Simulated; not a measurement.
# Al₆Ru seen along its three axes

Al₆Ru, orthorhombic, space group Cmcm (No. 63); a = 7.459 Å, b = 6.513 Å and c = 8.938 Å. Cell and atoms were relaxed with r²SCAN.

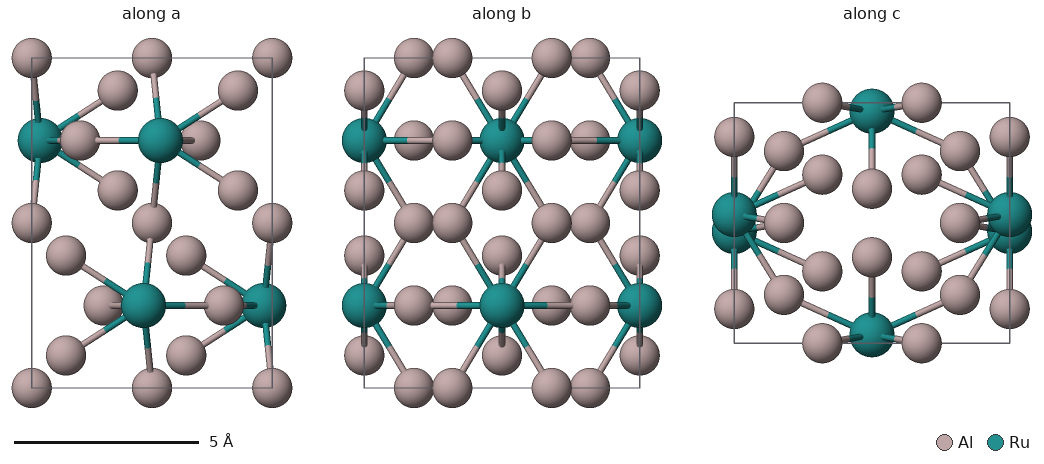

All three outlines are rectangles: b and c (6.51 by 8.94 Å) down a, a and c (7.46 by 8.94 Å) down b and a and b (7.46 by 6.51 Å) down c.

Atoms that lie behind one another merge in such a view: the 44 balls drawn show at 25 places down a, 38 places down b and 26 places down c.

The run says nothing on whether this crystal structure is the stable one.

Run time: 75 s on 4 threads of Arm Neoverse V1, shared host (cell relaxation, r2SCAN, Al6Ru, 14 atoms, k-mesh 8×8×5, cutoff 500 eV).
